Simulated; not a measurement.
# Br_N in GaN (P6_3mc), charge +1, part 2 of 2

Aim: the structure, spin and electronic states of Br_N in GaN (P6_3mc) with charge +1. The model is a cell of 72 host atoms with 1 N taken out and 1 Br put in.

Plane-wave PAW DFT, r2SCAN; relaxation and single points of a defect supercell at fixed charge in a uniform background.

So far: Starting point; Geometry, r2SCAN.

In doubt: warnings of the run leave room for a lower electronic state (step 2), so energies may not be the lowest and differences between runs may mislead.

## Step 2: Geometry, r2SCAN (continued)

Level of this step: plane-wave PAW DFT, r2SCAN; relaxation of all atoms of a defect supercell at fixed charge in a uniform background; PAW set soft_1.

The steps of the relaxation:

```
step  energy less that of the first step (eV)  largest force component (eV/Å)
   1                                   0.0000                         12.4398
   2                                  -7.2058                          6.2056
   3                                 -10.4982                          1.5538
   4                                 -10.8868                          0.1872
   5                                 -10.8942                          0.0745
   6                                 -10.8960                          0.0457
   7                                 -10.8969                          0.0278
   8                                 -10.8976                          0.0502
   9                                 -10.9001                          0.1227
  10                                 -10.9271                          0.3996
  11                                 -10.9907                          0.4020
  12                                 -11.0312                          0.2369
  13                                 -11.0453                          0.0774
  14                                 -11.0458                          0.0613
  15                                 -11.0470                          0.0067
  16                                 -11.0470                          0.0068
```

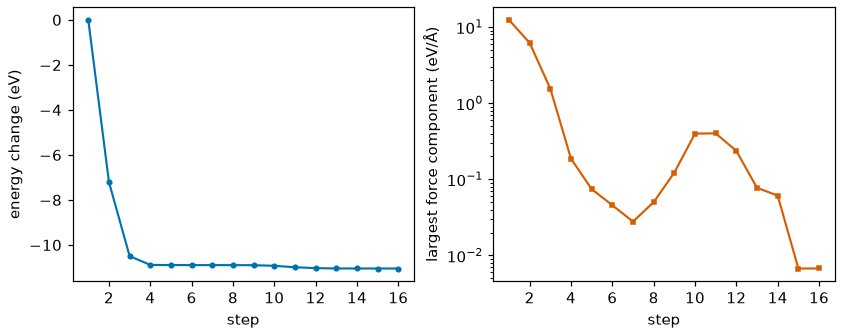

Energy and largest force along the relaxation.

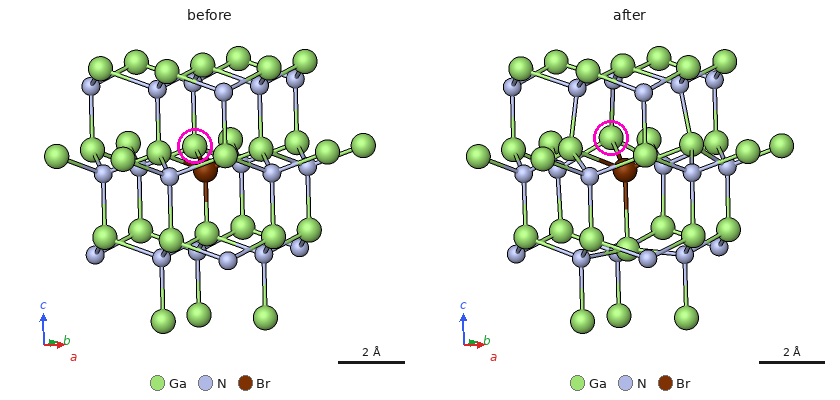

Before and after: the atoms that start within 5 Å of the centre. Ga34, which moves most, is ringed if it is among them.

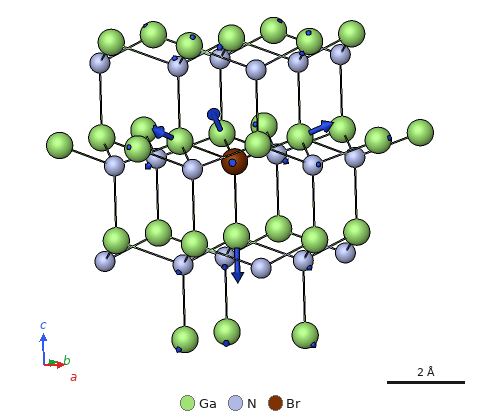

Displacements in the relaxation from the typed sites near the centre, exaggerated, the mean shift taken out; the longest in the cell stands for 0.69 Å.

The atoms that moved most (Å, from the sites as typed, ahead of the random displacement, the mean shift of all atoms taken out):

```
atom      dx      dy      dz  length
Ga34  -0.563   0.324   0.237   0.691
Ga33   0.008  -0.005  -0.506   0.506
Ga26   0.008  -0.371   0.147   0.399
Ga58   0.325   0.178   0.147   0.399
 N40   0.003  -0.003   0.104   0.104
 N11  -0.033  -0.071  -0.067   0.103
 N43   0.042   0.063  -0.066   0.100
Br35  -0.084   0.049  -0.013   0.098
```

The largest force component ends at 0.0068 eV/Å, within the tolerance of 0.02 eV/Å. The energy fell by 11.05 eV, counted from the randomly displaced start.

Neighbours of Br35 at the end:

```
atom  distance (Å)
Ga58         2.396
Ga26         2.396
Ga33         2.449
Ga34         2.550
 N11         3.135
 N43         3.135
 N36         3.196
 N67         3.209
  N3         3.209
 N40         3.217
Ga37         3.252
 N60         3.265
 N28         3.266
```

## Step 3: Single point on the relaxed structure

The relaxed structure is kept and the sampling changed to a 2×2×2 shifted mesh. This run also reports how far each state near the gap is spread, and the spin density at the nuclei.

The sampling is now a 2×2×2 shifted mesh.

The input, qp1_M1.point/input.yaml:

```yaml
crystal:
  checkpoint: "../qp1_M1.relax.run"
  host: checkpoint
total_charge: 1
basis:
  ecutwfc: 500
  xc_grid: 2
hamiltonian:
  xc: r2scan
  pseudopotentials: { kind: paw, paw: { folder: soft_1 } }
kpoints:
  mp_grid: { grid: [2, 2, 2], shift: [0.5, 0.5, 0.5] }
magnetization:
  spin_polarized: true
  initial_magnetization: 1
  spin_locking: { lock_magnetization: hard }
scf:
  occupations: { method: fermi_dirac, width: 0.01 }
  max_iter: 100
output:
  forces: true
  eigenvalues: true
  charged_corrections:
    epsilon: [5.83, 5.83, 6.02]
    static_epsilon: [10.1, 10.1, 11.19]
    defect_position: [0.555556, 0.444444, 0.437947]
  eigenstates: { localisation: true }
  populations: true
  efg: {}
checkpoint:
  read: "../qp1_M1.relax.run"
  write: "../qp1_M1.point.run"
  compress: false
  write_wavefunctions: false
  write_every: 100000
```

Command:

```bash
> dft run input.yaml --threads 8 --pin off --max-ram 15073MiB --backend cpu --events-out ev --progress --plain --runs-dir out
```

Numbers of over 12 decimals in the logs are rounded to 6 here.

The program printed:

```text
[...]
crystal.checkpoint: the structure is that of <dir>, a `relax` run, at its step 16: its result, under r2scan at a charge of 1 e; 72 atoms read, 0 with a starting moment; crystal.structure_sha256 for this input is
[...]
Crystal: 72 atoms, lattice volume = 818.845 Å³
Basis set: ecut = 500 eV, 20899 PW (Γ), exchange–correlation on 144×144×160 points (8 copies of the dense FFT grid, shifted against one another)
Bands: 397, of which v1, the nominal top of the filled ones, is band 325 counted from 1 (324 counted from 0)
Symmetry: 1 space group operations
[...]
k-points: 4 of 8 (time reversal used)
[...]
Stability of the state it starts from, as read at its close in the collinear treatment: not read, because the mixer in use, unlike msr1, does not test its closes by its own steps (another_mixer); its run was given moments
Starting moments: Σ|m| = 1 μB on 72 of 72 sites; this step starts from the density that it was given
[...]
SCF iter  11: F=-152764.100169 eV  HF=-152764.100169 eV  |F-HF|=3.93e-9  |Δ(HF+E_count)|=   1.14e-8  Δρ=9.40e-7 (↑9.08e-7 ↓9.40e-7)  dr2=1.33e-8  dr2_τ=1.05e-10  dr2_m=6.18e-10  M=1.000 μB ∫|m|=1.141 μB  ethr=1.10e-11  ⟨swp⟩=3.0  Hψ=8292  notcnv=0
SCF 1 converged in 11 iterations: F = -152764.100169 eV  dr2 = 1.33e-8
[...]
this state was not tested for a lower state beside it, because the mixer in use, unlike msr1, does not test its closes by its own steps (another_mixer; see scf.mixing.algorithm and scf.lower_state_search)
SCF converged after 11 iterations
Magnetization: 1.0000 μB (325.0000 up, 324.0000 down)
Absolute magnetization: 1.1376 μB (∫|ρ↑−ρ↓|, with the PAW one-centre terms)
[...]
Per-site moments (μB) at R_I (Å): [(4.284212646172567e-5, 0.797343), (0.00283942, 0.788150), (0.00712413, 0.779157), [... 69 left out ...]
Free energy (F): -152764.100169 eV
[...]
Internal energy: -152764.100169 eV  (E = F + TS)
E sigma→0 (E₀):  -152764.100169 eV
Fermi energy:    12.720005 (↑ 12.878896, ↓ 11.206211) eV
[...]
--- Forces (eV/Å), atoms counted from 1 ---
  atom   1  Ga    -0.01698179    -0.00314570     0.00093688
  atom   2  Ga     0.00158738    -0.05271428     0.02700513
  atom   3  N      0.03980458    -0.02258428     0.01359381
  [... 7 atoms left out ...]
  atom  11  N     -0.00811393     0.17801263     0.12829874
  [... 14 atoms left out ...]
  atom  26  Ga     0.01120834    -0.01982631     0.02565999
  atom  27  N      0.00476244    -0.02423193     0.01005574
  [... 5 atoms left out ...]
  atom  33  Ga    -0.00236724    -0.00394293    -0.01684037
  atom  34  Ga     0.22201053    -0.12107820    -0.04837388
  atom  35  Br    -0.07825207     0.04481456    -0.03172894
  [... 7 atoms left out ...]
  atom  43  N     -0.14359469    -0.07732033     0.11822567
  [... 14 atoms left out ...]
  atom  58  Ga     0.03224253    -0.00066824     0.02635170
  [... 8 atoms left out ...]
  atom  67  N      0.02360363    -0.01132236     0.00258270
  [... 5 atoms left out ...]
  max |Σ_I F_I| component: 5.52e-3 eV/Å
--- PAW observables at the nuclei: V_zz in 10²¹ V/m², potentials from the cell's mean, atoms counted from 1 ---
  [... 4 lines on atoms farther from the defect left out ...]
  atom   3  N  V_zz =    +1.497464   η = 0.5937   by run symmetry: allowed
            electrostatic potential = -518.069456 V   contact ρ = 1412.344018 e/Å³   contact ρ_s (e/Å³): all electrons +0.173392, valence +0.174761
  [... 14 lines on atoms farther from the defect left out ...]
  atom  11  N  V_zz =    -1.724915   η = 0.7169   by run symmetry: allowed
[...]
atom  26  Ga V_zz =   +19.334554   η = 0.0575   by run symmetry: allowed
[...]
atom  27  N  V_zz =    +1.391480   η = 0.5156   by run symmetry: allowed
[...]
atom  33  Ga V_zz =   +20.784371   η = 0.0124   by run symmetry: allowed
[...]
atom  34  Ga V_zz =    +9.881797   η = 0.0463   by run symmetry: allowed
[...]
atom  35  Br V_zz =    -5.751994   η = 0.1151   by run symmetry: allowed
[...]
atom  43  N  V_zz =    -1.711781   η = 0.7245   by run symmetry: allowed
[...]
atom  58  Ga V_zz =   +19.340682   η = 0.0568   by run symmetry: allowed
[...]
atom  67  N  V_zz =    +1.492782   η = 0.5854   by run symmetry: allowed
[...]
F Makov-Payne    = n/a  (the rows are of the electrons' constant alone; dft place-levels tells what screens the charge)
[...]
--- Band table (eV; the first three rows and the last of 8) ---
[...]
[... further k-points left out ...]
--- Löwdin populations: 72 sites ---
  site symbol       q [e]    m [muB]
     0     Ga     12.1322     0.0005
     1     Ga     12.1365     0.0104
     2      N      5.8144     0.0085
  [... 7 atoms left out ...]
    10      N      5.8176     0.0917
  [... 14 atoms left out ...]
    25     Ga     12.2241     0.0035
    26      N      5.8089    -0.0007
  [... 5 atoms left out ...]
    32     Ga     12.2094     0.0029
    33     Ga     12.3840     0.2683
    34     Br      6.7315    -0.0006
  [... 7 atoms left out ...]
    42      N      5.8175     0.0905
  [... 14 atoms left out ...]
    57     Ga     12.2241     0.0035
  [... 8 atoms left out ...]
    66      N      5.8145     0.0084
  [... 5 atoms left out ...]
  spilling = 0.001793 (of n_electrons = 649.000000)
```

Run time: 3.2 min. Hardware: 8 threads of Arm Neoverse V2, shared host; peak memory 9.8 GiB.

The column dr2 measures how far the density is from self-consistency, as an energy; F and HF (Harris–Foulkes) agree once it is small.

Under r2SCAN at a 2×2×2 shifted mesh the largest force component on this structure is 0.22 eV/Å, so it isn't at rest in these settings.

States next to the filling edge at the first k-point, on the run's own zero (eigenstates.tsv). The participation number counts the atoms that a state is spread over, of 72; bands count from 0.

```
spin  band  energy (eV)  occupation  participation  largest share on  share
down   318        9.009        1.00           44.2               N71   0.05
down   319        9.047        1.00           44.7               N31   0.04
down   320        9.089        1.00           46.0               N15   0.04
down   321        9.145        1.00           39.8               N47   0.04
down   322        9.330        1.00           45.3               N19   0.04
down   323        9.377        1.00           46.2               N23   0.04
down   324       13.394        0.00           43.9              Ga34   0.08
down   325       13.937        0.00           31.0              Ga34   0.13
down   326       14.145        0.00           42.6              Ga26   0.07
down   327       14.410        0.00           56.2              Ga26   0.04
down   328       14.471        0.00           56.0              Br35   0.05
  up   319        9.028        1.00           44.1               N31   0.04
  up   320        9.069        1.00           45.9               N15   0.04
  up   321        9.120        1.00           40.1               N47   0.05
  up   322        9.308        1.00           45.4               N23   0.03
  up   323        9.357        1.00           45.6               N23   0.04
  up   324       12.592        1.00           10.6              Ga34   0.25
  up   325       13.651        0.00           66.2              Ga34   0.03
  up   326       14.111        0.00           40.0              Ga26   0.08
  up   327       14.373        0.00           57.0              Ga26   0.04
  up   328       14.441        0.00           57.8              Br35   0.04
  up   329       14.568        0.00           59.5              Ga58   0.03
```

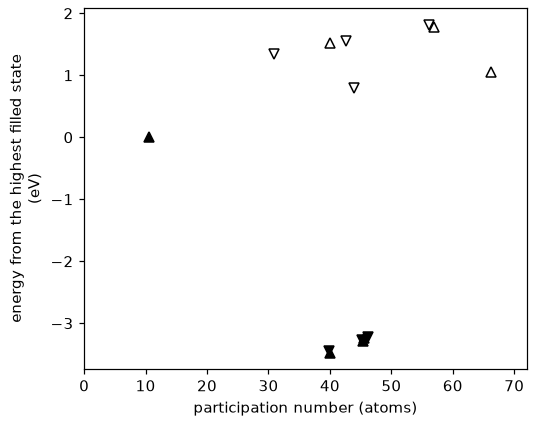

States next to the filling edge at the first k-point: energy against spread. Filled marks are occupied, open marks empty; triangles up and down are the spins.

Under r2SCAN at the first k-point of a 2×2×2 shifted mesh, the highest filled state is spin up, spread over 11 of 72 atoms, and the lowest empty one, 0.80 eV above it, is spin down, spread over 44 of 72 atoms.

Valence electrons by atom (Löwdin), nearest atoms first, with the excess over far atoms of the same element, which can also hold differences between inequivalent host sites (the log counts sites from 0):

```
atom  distance from the centre (Å)  electrons  excess
Br35                          0.09      6.731       -
Ga58                          2.35     12.224   0.079
Ga26                          2.35     12.224   0.079
Ga33                          2.46     12.209   0.064
Ga34                          2.63     12.384   0.239
 N67                          3.21      5.815  -0.001
  N3                          3.21      5.814  -0.001
 N11                          3.21      5.818   0.002
```

The largest moments in the atoms' spheres: N11 0.07, N43 0.07, Ga34 0.06, N19 0.05, N40 0.04, N16 0.03 μB.

Contact couplings A = (2/3) μ0 ge μB gN μN ρs / (2S h), for each element's most abundant magnetic isotope:

```
atom  isotope  distance from the centre (Å)  contact spin density (e/Å³)  A (MHz)
Ga34     69Ga                          2.63                         8.09   1290.4
Ga37     69Ga                          3.23                         1.78    283.7
Ga61     69Ga                          4.59                        0.802    127.9
Ga29     69Ga                          4.59                        0.794    126.7
Ga66     69Ga                          3.74                        0.560     89.3
 Ga2     69Ga                          3.74                        0.559     89.2
 Ga9     69Ga                          3.75                        0.485     77.3
Ga41     69Ga                          3.74                        0.484     77.2
Ga18     69Ga                          4.90                        0.449     71.6
 N11      14N                          3.21                         1.26     60.2
```

From the caveats of place-levels on the r2SCAN run of this state at a 2×2×2 shifted mesh, each cut to its opening words:

- charge +1 (1 μB): it parts from the run at its places by a charge that spreads by about 1.9 Å along one vector (1.4 Å or more is wide), by the spins about the atoms, where the [...]
- charge +1 (1 μB): its displacements don't fall off away from the defect: farther atoms stand 0.021 Å off the host's places
- charge +1 (1 μB): flagged: stability check not made

## Step 4: Results

```yaml
charge: +1
total_moment: 1.00 μB, locked in the input
energy_gained_in_the_first_finished_relaxation_of_this_state_as_set_up: 11.05 eV, from the randomly displaced start
largest_displacement_from_the_ideal_sites: 0.69 Å
neighbours_of_br35: Ga 2.40, Ga 2.40, Ga 2.45, Ga 2.55, N 3.13, N 3.14 Å
move_of_br35_off_its_site: 0.10 Å
highest_filled_state_at_the_first_k_point: spin up, spread over 11 of 72 atoms
lowest_empty_state_at_the_first_k_point: 0.80 eV above it, spin down, spread over 44 of 72 atoms
```

In words: At charge +1 the cell relaxes by 11.05 eV from its start (a figure that depends in part on that start) in its first finished relaxation; after the last one (r2SCAN) atoms stand up to 0.69 Å from the ideal sites; at the first k-point the highest filled state is spread over 11 of 72 atoms and the lowest empty one lies 0.80 eV above it. place-levels (r2SCAN) holds charge +1 at 1 μB, and puts (+2/+1) at 2.92 eV and (+1/0) at 2.96 eV (with band filling) (no change of the lowest state) above the valence top, with a gap of 2.35 eV. The energy fell by 11.047 eV from the randomly displaced start; against the sites as typed, Ga34 ends farthest off, by 0.69 Å, once the mean shift is taken out. Against a neutral run at the same places, place-levels reads the difference in charge as wide (1.87 Å where it is widest against the cell, wide from 1.43 Å); the carrier so read can be that of either run. Under r2SCAN the spin or a carrier reads as spread out; as far as it is, those hyperfine couplings shrink as the cell grows and aren't those of a centre alone. Keep in mind: r2SCAN makes the gap too small and tends to spread out bound carriers; force components of up to 0.22 eV/Å remain in a run at the final settings.

[Logs are printed without paths, hosts, clocks, repeated set-up lines and the standing remarks that a program may print on its own settings, such as how far it seeks lower states.]

[Hosts, paths, dates, database ids (printed as entryN), source tags and the programs' standing remarks are cut or masked in the printed files.]

[A defect's name tells the site on which it was built; relaxed atoms can leave that site.]

[For some hosts the program warned that the k-mesh of the response run may be too coarse for force constants and the static dielectric constant; such warnings are not shown here.]
